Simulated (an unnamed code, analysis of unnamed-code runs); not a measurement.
# MgH2 (P4_2/mnm): V_H, q = 0

One charge state (0) of a vacancy in MgH2 (P4_2/mnm), run in a cell of 216 host atoms with 1 H taken out.

Main program and level: unnamed code; plane-wave PAW DFT, PBEsol; relaxation and single points of a defect supercell.

## 1. The starting structure

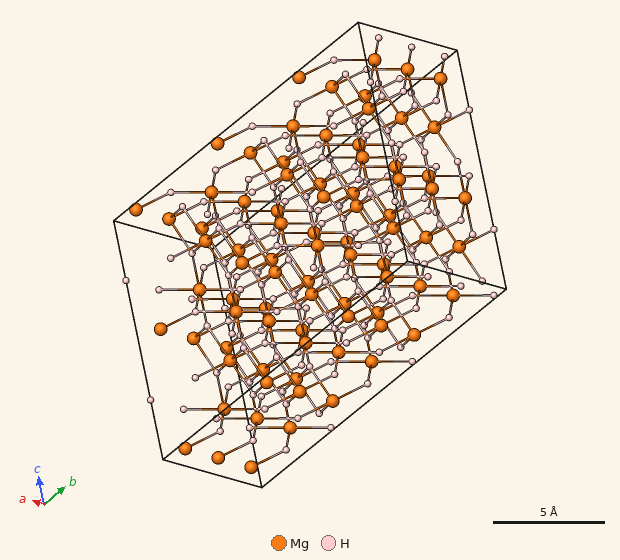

The starting structure, seen slightly off an axis (magnesium orange, hydrogen pink). Bonds to atoms that aren't drawn are left out. Some periodic images of atoms are drawn too.

The cell holds 215 atoms: 72 Mg and 143 H. Cell: a = 16.181 Å, b = 16.181 Å, c = 12.663 Å, α = 54.1°, β = 54.1°, γ = 71.9°. It derives from MgH2 (space group P4_2/mnm). Nearest the centre at fractional (0.315, 0.518, 0.625): Mg108 at 1.93 Å, Mg40 at 1.95 Å, Mg134 at 1.95 Å, H47 at 2.48 Å, H140 at 2.74 Å, H42 at 2.74 Å, H45 at 2.74 Å, H124 at 2.74 Å.

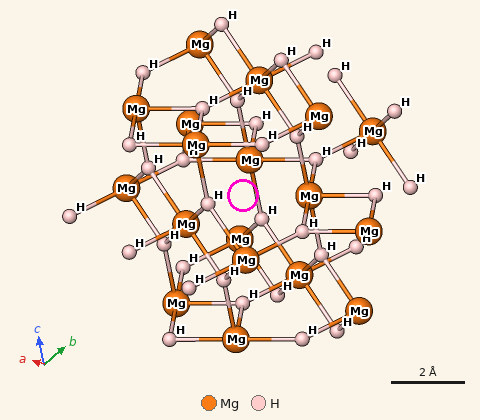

The atoms within 5 Å of the centre. A ring marks the centre wherever it is empty.

The host's dielectric constants go in as inputs: (4.16, 4.16, 4.21) for the electrons alone, (11.89, 11.89, 8.50) with the ions, from a response run on this crystal (DFPT, PBEsol) at that run's own cell.

The cell's shortest repeat is 12.7 Å.

The run is spin-polarised, with the moment locked to 1 μB.

## 2. Relaxation, PBEsol

Each atom starts 0.05 Å or so off its site in a random direction: a symmetric start keeps its symmetry, and would miss off-centre moves and Jahn–Teller distortions. Forces are taken at the zone centre alone. The electron count is odd, so at least one spin is unpaired; this run locks the moment at 1 μB.

File q0_M1.relax_smeared/input.yaml:

```yaml
crystal:
  lattice:
    - [0.0, 4.47718515, 3.0077407]
    - [4.47718515, 0.0, 3.0077407]
    - [4.47718515, 4.47718515, 0.0]
  atoms:
    - { symbol: Mg, position: [0.25, 0.25, 0.25] }
    - { symbol: Mg, position: [0.75, 0.75, 0.75] }
    - { symbol: Mg, position: [0.0, 0.0, 0.0] }
    - { symbol: Mg, position: [0.5, 0.5, 0.5] }
    - { symbol: H, position: [0.0, 0.0, 0.69554375] }
    - { symbol: H, position: [0.5, 0.5, 0.19554375] }
    - { symbol: H, position: [0.44554375, 0.05445625, 0.75] }
    - { symbol: H, position: [0.94554375, 0.55445625, 0.25] }
    - { symbol: H, position: [0.0, 0.0, 0.30445625] }
    - { symbol: H, position: [0.5, 0.5, 0.80445625] }
    - { symbol: H, position: [0.05445625, 0.44554375, 0.75] }
    - { symbol: H, position: [0.55445625, 0.94554375, 0.25] }
  supercell: [3, 3, 2]
  defects: [{ vacancy: 43 }]
basis:
  ecutwfc: 420
  xc_grid: 2
hamiltonian:
  xc: pbesol
kpoints:
  mp_grid: { grid: [1, 1, 1] }
magnetization:
  spin_polarized: true
  initial_magnetization: 1
  spin_locking: { lock_magnetization: hard }
scf:
  occupations: { method: fermi_dirac, width: 0.01 }
  max_iter: 100
output:
  forces: true
  charged_corrections: { epsilon: [4.16, 4.16, 4.21], static_epsilon: [11.89, 11.89, 8.5] }
relax:
  f_tol: 0.01
  max_steps: 80
  random_displacement: { amplitude: 0.05, seed: 8 }
checkpoint:
  write: "../q0_M1.relax_smeared.run"
  compress: false
  write_wavefunctions: true
  write_every: 100000
```

The run is started by

```
$ dft run input.yaml --threads 4 --pin off --max-ram 15073MiB --backend cpu --events-out ev --progress --plain --runs-dir out
```

Numbers of over 12 decimals in the logs are rounded to 6 here.

The log of the run:

```text
[... repeated set-up lines and file paths are left out, and long positions are rounded to six places ...]
Engine: dft, aarch64-unknown-linux-gnu
Pseudopotentials: kind: paw
Pseudopotential: Mg, paw, valence charge 10, recommended cutoff 420 eV (normal), Mg.paw
Pseudopotential: H, paw, valence charge 1, recommended cutoff 420 eV (normal), H.paw
Functional definition: PBEsol
  exchange = pbesol_x
  correlation = pbesol_c
Crystal: 215 atoms, lattice volume = 2170.466 Å³
Basis set: ecut = 420 eV, 42383 PW (Γ), exchange–correlation on 240×240×180 points (8 copies of the dense FFT grid, shifted against one another)
Bands: 647, of which v1, the nominal top of the filled ones, is band 432 counted from 1 (431 counted from 0)
Symmetry: 1 space group operations
k-points: 1
Non-local potential: Mg, projectors of the file, l = 0: 3, l = 1: 2, l = 2: 1
Non-local potential: H, projectors of the file, l = 0: 2, l = 1: 1
PAW form: soft (Blöchl's): semilocal exchange-correlation on the pseudo side does not see the compensation charge
PAW frozen core: Mg, regenerated for the run's functional, and the local potential with it (the file was generated under x = pbe(κ = 0.804, μ = 0.219515), c = pbe(β = 0.066725))
PAW one-centre angular grid: Mg, 110 points (default); XC on 64 Gauss nodes
PAW one-centre angular grid: H, 110 points (default); XC on 64 Gauss nodes
Initial density: superposition of atomic densities (chi_scale 0.1, normalization cell, long waves kept (reshape's long-wave potential 0.02 eV rms))
Starting moments: Σ|m| = 1 μB on 215 of 215 sites
Initial wavefunctions: pseudopotential atomic-orbital guess
Functional: x = pbesol(κ = 0.804, μ = 0.123457), c = pbesol(β = 0.046)
SCF iter   1: F=—  HF=-139986.960202 eV  |F-HF|=—  |Δ(HF+E_count)|=         —  Δρ=3.97e-2 (↑3.96e-2 ↓3.97e-2)  dr2=1.23e2  dr2_m=4.25e-2  M=1.000 μB ∫|m|=1.039 μB  β_m=0.30  ethr=3.10e-3  ⟨swp⟩=6.0  Hψ=5912  notcnv=0  defer=166
preconditioner: auto → Resta (q_TF=auto, 2.340 Å⁻¹)  ε∞=2.7  [insulator: Δε(μ)=0.760 eV  Ē_g=10.467 eV  σ=0.010 eV  W_gap=1.00  n_scr=458 (ndim 8)  ℏωp=13.5 eV  f_vac=0.000  D(μ)=0.00/eV (n_scr^D=0)  ε∞_Penn≈2.7]
spin=Collinear: Resta preconditioning applied to the charge; magnetization (m = ρ↑ − ρ↓) channel mixes plain (no charge-response kernel on spin).
SCF iter   2: F=—  HF=-139962.820963 eV  |F-HF|=—  |Δ(HF+E_count)|=    2.41e1  Δρ=2.67e-2 (↑2.67e-2 ↓2.67e-2)  dr2=5.86e1  dr2_m=2.54e-2  M=1.000 μB ∫|m|=1.033 μB  β_m=0.63  ethr=3.10e-3  ⟨swp⟩=2.0  Hψ=1499  notcnv=0  defer=418
SCF iter   3: F=—  HF=-139941.397510 eV  |F-HF|=—  |Δ(HF+E_count)|=    2.14e1  Δρ=2.61e-3 (↑2.61e-3 ↓2.58e-3)  dr2=3.01e-1  dr2_m=5.24e-4  M=1.000 μB ∫|m|=1.042 μB  β_m=0.69  ethr=3.10e-3  ⟨swp⟩=2.5  Hψ=1169  notcnv=0  defer=418
SCF iter   4: F=—  HF=-139941.508966 eV  |F-HF|=—  |Δ(HF+E_count)|=   1.11e-1  Δρ=9.38e-4 (↑9.38e-4 ↓9.28e-4)  dr2=3.33e-2  dr2_m=4.29e-5  M=1.000 μB ∫|m|=1.045 μB  β_m=0.81  ethr=3.49e-5  ⟨swp⟩=2.5  Hψ=1761  notcnv=0  defer=422
SCF iter   5: F=—  HF=-139941.534307 eV  |F-HF|=—  |Δ(HF+E_count)|=   2.53e-2  Δρ=7.75e-5 (↑7.71e-5 ↓7.75e-5)  dr2=3.36e-4  dr2_m=3.18e-7  M=1.000 μB ∫|m|=1.046 μB  β_m=0.90  ethr=3.86e-6  ⟨swp⟩=2.0  Hψ=1168  notcnv=0  defer=422
SCF iter   6: F=—  HF=-139941.534318 eV  |F-HF|=—  |Δ(HF+E_count)|=   1.07e-5  Δρ=1.40e-5 (↑1.38e-5 ↓1.40e-5)  dr2=2.25e-5  dr2_m=9.77e-8  M=1.000 μB ∫|m|=1.046 μB  β_m=0.95  ethr=3.89e-8  ⟨swp⟩=2.0  Hψ=1736  notcnv=0  defer=422
SCF iter   7: F=-139941.534328 eV  HF=-139941.534329 eV  |F-HF|=7.20e-7  |Δ(HF+E_count)|=   1.10e-5  Δρ=3.26e-6 (↑3.21e-6 ↓3.26e-6)  dr2=2.06e-6  dr2_m=1.68e-9  M=1.000 μB ∫|m|=1.046 μB  ethr=2.90e-10  ⟨swp⟩=4.0  Hψ=3214  notcnv=0
SCF 1 converged in 7 iterations: F = -139941.534328 eV  dr2 = 2.06e-6
  greatest PAW one-centre occupation: 1.000 electrons in one spin orbital (limit 2), on the Mg atom at site 39 (counted from 0), in its partial waves of l = 0
relax step   1: F+E_penalty+E_count = -139941.53432796 eV  Δ(F+E_penalty+E_count) = +0.000e0 eV  max|allowed force component| = 7.027e-1 eV/Å  Δτ_max = 0.0000 Å  (7 SCF iters, dr2 threshold 2.50e-6 eV, accepted)
[... the SCF cycles and remarks between the steps are left out from here to the last step ...]
relax step   2: F+E_penalty+E_count = -139942.28259916 eV  Δ(F+E_penalty+E_count) = -7.483e-1 eV  max|allowed force component| = 4.341e-1 eV/Å  Δτ_max = 0.1464 Å  (5 SCF iters, dr2 threshold 3.09e-5 eV, accepted)
relax step   3: F+E_penalty+E_count = -139942.82356537 eV  Δ(F+E_penalty+E_count) = -5.410e-1 eV  max|allowed force component| = 1.413e-2 eV/Å  Δτ_max = 0.0871 Å  (5 SCF iters, dr2 threshold 1.18e-5 eV, accepted)
relax step   4: F+E_penalty+E_count = -139942.82356613 eV  Δ(F+E_penalty+E_count) = -7.646e-7 eV  max|allowed force component| = 1.404e-2 eV/Å  Δτ_max = 0.0000 Å  (3 SCF iters, accepted)
SCF iter   1: F=—  HF=-139942.827310 eV  |F-HF|=—  |Δ(HF+E_count)|=         —  Δρ=2.88e-4 (↑2.88e-4 ↓2.88e-4)  dr2=6.18e-3  dr2_m=1.46e-6  M=1.000 μB ∫|m|=1.046 μB  β_m=0.30  ethr=7.74e-6  ⟨swp⟩=5.5  Hψ=3029  notcnv=0  defer=422
SCF iter   2: F=—  HF=-139942.826481 eV  |F-HF|=—  |Δ(HF+E_count)|=   8.29e-4  Δρ=2.04e-4 (↑2.04e-4 ↓2.04e-4)  dr2=3.00e-3  dr2_m=6.83e-7  M=1.000 μB ∫|m|=1.046 μB  β_m=0.65  ethr=7.16e-7  ⟨swp⟩=1.0  Hψ=1490  notcnv=0  defer=422
SCF iter   3: F=—  HF=-139942.825696 eV  |F-HF|=—  |Δ(HF+E_count)|=   7.85e-4  Δρ=1.24e-5 (↑1.21e-5 ↓1.24e-5)  dr2=1.96e-5  dr2_m=1.20e-8  M=1.000 μB ∫|m|=1.046 μB  β_m=0.76  ethr=3.48e-7  ⟨swp⟩=2.0  Hψ=1160  notcnv=0  defer=422
SCF iter   4: F=—  HF=-139942.825500 eV  |F-HF|=—  |Δ(HF+E_count)|=   1.96e-4  Δρ=3.74e-6 (↑3.68e-6 ↓3.74e-6)  dr2=8.82e-7  dr2_m=1.55e-9  M=1.000 μB ∫|m|=1.046 μB  β_m=0.88  ethr=2.27e-9  ⟨swp⟩=2.0  Hψ=1579  notcnv=0  defer=422
SCF iter   5: F=-139942.825500 eV  HF=-139942.825500 eV  |F-HF|=9.87e-9  |Δ(HF+E_count)|=   3.31e-7  Δρ=5.65e-7 (↑5.62e-7 ↓5.65e-7)  dr2=2.06e-8  dr2_m=7.71e-11  M=1.000 μB ∫|m|=1.046 μB  ethr=1.16e-11  ⟨swp⟩=3.5  Hψ=3029  notcnv=0
SCF 5 converged in 5 iterations: F = -139942.825500 eV  dr2 = 2.06e-8
relax step   5: F+E_penalty+E_count = -139942.82550024 eV  Δ(F+E_penalty+E_count) = -1.934e-3 eV  max|allowed force component| = 6.344e-3 eV/Å  Δτ_max = 0.0104 Å  (5 SCF iters, accepted)
NSCF: frozen V_eff on 1 k-points
the search or the solves at the SCF's close may have found levels that the self-consistency loop had missed (the run counts none). By its estimate they hold under 1e-12 electrons; where the run keeps them, the occupations were computed again with them
the band table was solved once a step of the walk had ended and its energy, with any forces and stress, was formed, with the checks that follow a solve (4961 applications of the Hamiltonian). They found nothing against the state; [...]
SCF converged after 5 iterations
Magnetization: 1.0000 μB (432.0000 up, 431.0000 down)
Absolute magnetization: 1.0453 μB (∫|ρ↑−ρ↓|, with the PAW one-centre terms)
Spin contamination: 0.0021 ħ² per cell (⟨S²⟩ above its minimum at these occupations)
Per-site moments (μB) at R_I (Å): [(8.701920679404058e-5, 0.794881), (1.7191650126265514e-5, 0.794847), (1.2509794489085564e-5, 0.794995), [... 212 left out ...]
Free energy (F): -139942.825500 eV
Harris-Foulkes:  -139942.825500 eV  (|F-HF|=9.87e-9)
Internal energy: -139942.825500 eV  (E = F + TS)
E sigma→0 (E₀):  -139942.825500 eV
Fermi energy:    4.713289 (↑ 4.908167, ↓ 3.619015) eV
--- Per-component energies (eV) ---
  E_band       = -26858.199637
  E_kinetic    = 7436.997923
  E_local      = -123681.253438  (includes V_loc(G=0)·N_el)
  E_nonlocal   = 7096.338121
  E_hartree    = 44316.503918
  E_xc         = -3355.047534
  E_vxc        = -4360.557008  (∫ρ·V_xc dr)
  E_paw        = -20299.779369  (= ΣΔE_a)
  E_vpaw       = -1982.549501  (= ΣTr[D̂ρ^β])
  E_aug_tail   = -0.184302  (compensation charges beyond the density's cutoff)
  E_ewald      = -51460.638901
  E_core_change = 4.238083  (= ΣΔE_core)
  E_smearing   = -0.000000  (= −TS)
  E_closure    = 0.000000  (closes the sum)
  Σ components = -139942.825500   (vs F -139942.825500, Δ=0.00e0)
--- Forces (eV/Å), atoms counted from 1 ---
  atom   1  Mg     0.00045202    -0.00065031    -0.00271308
  atom   2  Mg    -0.00055955    -0.00067298    -0.00120553
  [... 37 atoms left out ...]
  atom  40  Mg     0.00121446     0.00021091    -0.00232422
  [... 1 atom left out ...]
  atom  42  H      0.00065894     0.00226158     0.00336349
  [... 2 atoms left out ...]
  atom  45  H     -0.00273481    -0.00137150    -0.00050375
  [... 1 atom left out ...]
  atom  47  H     -0.00526364     0.00520059     0.00054603
  [... 57 atoms left out ...]
  atom 105  H      0.00249277    -0.00108076    -0.00551727
  [... 2 atoms left out ...]
  atom 108  Mg    -0.00088744     0.00174083     0.00012370
  [... 7 atoms left out ...]
  atom 116  H      0.00208635    -0.00042486    -0.00161547
  [... 7 atoms left out ...]
  atom 124  H      0.00132801     0.00269397    -0.00146346
  [... 9 atoms left out ...]
  atom 134  Mg     0.00176667    -0.00011337     0.00292895
  [... 5 atoms left out ...]
  atom 140  H     -0.00298764    -0.00148594    -0.00596740
  [... 75 atoms left out ...]
  max |Σ_I F_I| component: 2.72e-5 eV/Å
--- Band table (eV) ---
  k-point 0 ↑: bands = ["-71.3815", "-71.3581", "-71.3569", "-71.2942", [... 639 left out ...] "13.1156", "13.1365", "13.1376", "13.1385"]
  k-point 0 ↓: bands = ["-71.3622", "-71.3402", "-71.3391", "-71.2916", [... 639 left out ...] "13.1404", "13.1421", "13.1448", "13.1484"]
--- Relaxed structure (5 steps of the walk, 5 accepted, 0 SCFs on fresh bases) ---
  F+E_penalty+E_count = -139942.82550024 eV   max|allowed force component| = 6.344e-3 eV/Å
  atoms:
    - { symbol: Mg, position: [0.083531, 0.083118, 0.124736] }
    - { symbol: Mg, position: [0.250193, 0.249892, 0.374679] }
    [... 37 atoms left out ...]
    - { symbol: Mg, position: [0.165923, 0.498807, 0.751149] }
    [... 1 atom left out ...]
    - { symbol: H, position: [0.167378, 0.498462, 0.598323] }
    [... 2 atoms left out ...]
    - { symbol: H, position: [0.167738, 0.498649, 0.901976] }
    [... 1 atom left out ...]
    - { symbol: H, position: [0.186543, 0.647000, 0.624580] }
    [... 57 atoms left out ...]
    - { symbol: H, position: [0.499319, 0.501312, 0.401448] }
    [... 2 atoms left out ...]
    - { symbol: Mg, position: [0.415654, 0.417924, 0.624560] }
    [... 7 atoms left out ...]
    - { symbol: H, position: [0.332568, 0.334677, 0.651486] }
    [... 7 atoms left out ...]
    - { symbol: H, position: [0.334894, 0.665882, 0.347130] }
    [... 9 atoms left out ...]
    - { symbol: Mg, position: [0.334756, 0.667599, 0.498002] }
    [... 5 atoms left out ...]
    - { symbol: H, position: [0.335152, 0.666197, 0.650775] }
    [... 75 atoms left out ...]
```

Elapsed: 4.3 min, on 4 threads of Arm Neoverse V2, shared host; peak memory 7.4 GiB.

Step by step:

| step | energy less that of the first step (eV) | largest force component (eV/Å) |
| --- | --- | --- |
| 1 | 0.0000 | 0.7027 |
| 2 | -0.7483 | 0.4341 |
| 3 | -1.2892 | 0.0141 |
| 4 | -1.2892 | 0.0140 |
| 5 | -1.2912 | 0.0063 |

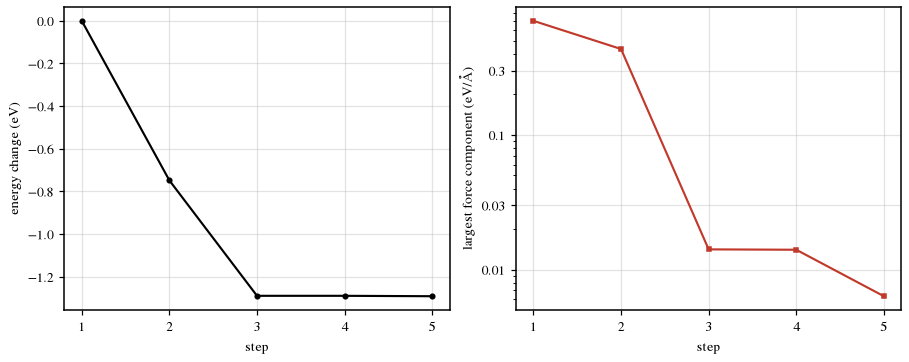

Energy and largest force along the relaxation.

The atoms that moved most (Å, from the sites as typed, ahead of the random displacement, the mean shift of all atoms taken out):

| atom | dx | dy | dz | length |
| --- | --- | --- | --- | --- |
| H47 | -0.020 | 0.020 | 0.000 | 0.029 |
| H112 | 0.017 | -0.016 | -0.003 | 0.024 |
| Mg108 | 0.017 | -0.017 | 0.000 | 0.024 |
| H113 | 0.016 | -0.016 | -0.003 | 0.023 |
| H116 | 0.015 | -0.016 | 0.003 | 0.023 |
| H140 | -0.015 | 0.012 | 0.010 | 0.022 |
| H105 | 0.014 | -0.015 | 0.004 | 0.022 |
| H42 | -0.012 | 0.015 | -0.010 | 0.021 |

The largest force component ends at 0.0063 eV/Å, within the tolerance of 0.01 eV/Å. The energy fell by 1.29 eV, counted from the randomly displaced start.

The atoms nearest to the centre after the run:

| atom | distance (Å) |
| --- | --- |
| Mg108 | 1.906 |
| Mg40 | 1.959 |
| Mg134 | 1.961 |
| H47 | 2.445 |
| H113 | 2.725 |
| H112 | 2.725 |
| H116 | 2.725 |
| H45 | 2.728 |
| H105 | 2.732 |
| H140 | 2.734 |
| H124 | 2.735 |
| H42 | 2.736 |

[end of part 1 of 2]

[Logs are printed without paths, hosts, clocks, repeated set-up lines and the standing remarks that a program may print on its own settings, such as how far it seeks lower states.]

[Hosts, paths, dates, database ids (printed as entryN), source tags and the programs' standing remarks are cut or masked in the printed files.]

[A defect's name tells the site on which it was built; relaxed atoms can leave that site.]

[For some hosts the program warned that the k-mesh of the response run may be too coarse for force constants and the static dielectric constant; such warnings are not shown here.]
